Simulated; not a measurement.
# Monte Carlo simulation of the spins in CoO

CoO in the tetragonal space group I4/mmm, with a = 3.016 Å and c = 4.214 Å. Classical Heisenberg spins (640 of them), simulated by Monte Carlo with exchange couplings computed with PBEsol with a Hubbard term (U − J = 3.5 eV on Co, a chosen value on which the result depends).

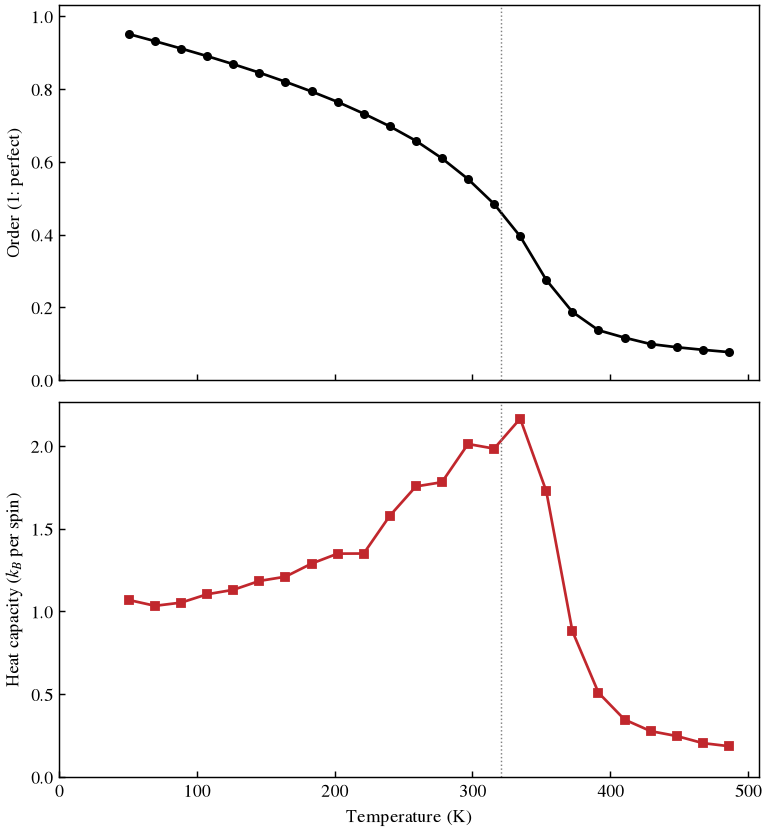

The heat capacity peaks near 321 K, where the antiferromagnetic order breaks down. Mean-field theory with the same couplings puts the transition at 426 K, about 30 % higher, because it leaves out the fluctuations of neighbouring spins. Couplings and temperature belong to the order that was computed; the real material may order differently. Above the peak a little order remains because the simulated piece of crystal is finite, and the scatter of the points is statistical. Towards low temperature the heat capacity tends to one k_B per spin, not to zero: the spins are classical vectors.

The run (SCF, exchange couplings and bands, from a saved state, PBEsol+U, spin-polarised, CoO, 4 atoms, k-mesh 14×7×14, cutoff 420 eV) took 13 min on 4 threads of Intel Xeon 6975P-C (Granite Rapids), shared host. The earlier runs whose files it reads are not counted.
